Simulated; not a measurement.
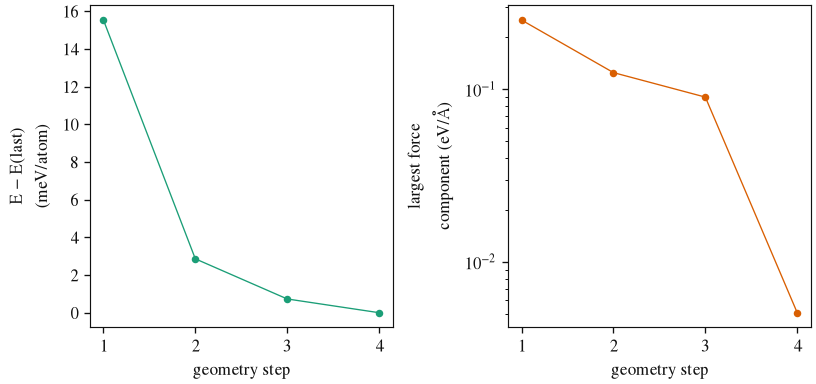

History of a geometry optimisation. Only the atoms move.

The run: Cd7F16 (defect cell, 23 atoms in the cell), by DFT PBE+D3(BJ), scalar-relativistic, plane waves, PAW; cutoff 420 eV, 4×4×4 k-mesh, Gaussian smearing of 0.05 eV.

**How did it end, and what did it gain?**

The optimisation met its thresholds at geometry 4, counting the start as the first. The energy fell by about 16 meV/atom from the first step to the last. The largest force component goes from about 0.25 eV/Å at the start to 5 × 10⁻³ eV/Å at the end.

Time and hardware: the PBE+D3(BJ) relaxation behind this (23 atoms in its input) took 74 s on 4 threads of Arm Neoverse N1, with a peak memory of 1.4 GiB. The host was shared, so the time is rough. The program was a development build.
